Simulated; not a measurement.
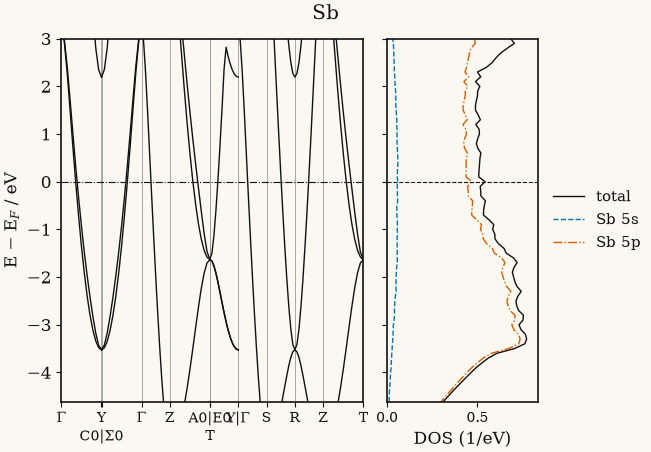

Band structure and density of states. Energies are counted from the Fermi level. The partial curves are projected on Löwdin-orthogonalised atomic shells.

System: Sb, space group Cmmm, 1 atom in the cell.

```yaml
crystal:
  lattice:
    - [2.19830, -2.19942, 0.00000]
    - [2.19830, 2.19942, 0.00000]
    - [0.00000, 0.00000, 3.10923]
  atoms:
    - { symbol: Sb, position: [0.00000, 0.00000, 0.50000] }
```

Computed with an electronic-structure code: DFT PBE, scalar-relativistic, plane waves, PAW, no spin polarisation, 18×18×18 k mesh, 420 eV cutoff.

Does this material conduct, going by its bands?

Answer. A metal: 3 bands cross the Fermi level along this path.

What is the density of states at the Fermi level?

Answer. The density of states at the Fermi level is about 0.52 per eV and cell (mean within 0.25 eV).

Which states dominate at the Fermi level?

Answer. By projected weight, the states within 0.3 eV of the Fermi level are Sb 5p (90 %).

The structure is an invented one, so it need not be a known or stable phase.

Run time: the PBE single point behind this took 54 s of wall time on one thread of Arm Neoverse V1, with a peak memory of 0.69 GiB. Command: `dft run input.yaml --threads 1 --pin off --max-ram 2560MiB --backend cpu --events-out ev --progress --plain --runs-dir out`. The host was shared with other jobs. The program was a development build.
